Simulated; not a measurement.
# ⁷Li MAS spectrum of paramagnetic LiCoPO₄ at two spinning rates

LiCoPO₄ in the trigonal space group R3̄. Its Co ions each carry a spin of 3/2, and some of their spin density reaches the other nuclei. That density was computed with PBEsol (U = 3.3 eV on Co), relaxed atoms and all moments parallel, and scaled down to the polarisation that a field gives above the ordering temperature, as S(S + 1)/(T − θ), with θ set to zero, which leaves the size of the shifts rough. The spread of the sidebands comes from the dipole fields of the ions. The spectra are drawn for 9.4 T (155.6 MHz) and 320 K, with lines of a set width; real ones are often much broader and then run together.

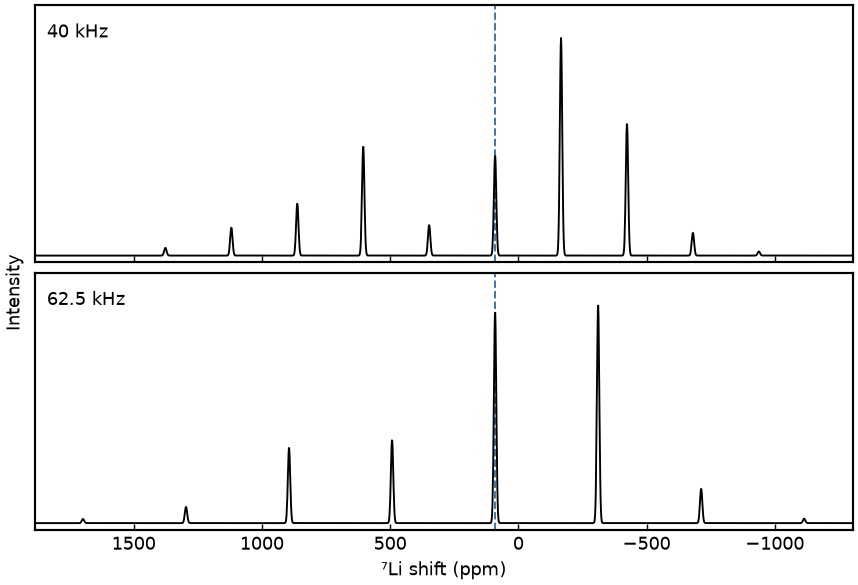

The isotropic line stands at 91 ppm (dashed) in both spectra. All others are sidebands, 257 ppm apart at 40 kHz and 402 ppm at 62.5 kHz, so they move when the rate changes and give themselves away. At 40 kHz a sideband is even stronger than the isotropic line. Orbital shifts and those from an anisotropic g aren't included. The moment is taken as spin alone, though Co in this state can carry an orbital part. Quadrupolar couplings are left out too. NMR of LiCoPO₄ has been measured on another structure (Pnma).

The run (SCF and fields at the nuclei, PBEsol+U, spin-polarised, LiCoPO4, 28 atoms, k-mesh 5×5×5, cutoff 420 eV) took 45 s on 8 threads of Arm Neoverse V2, shared host.
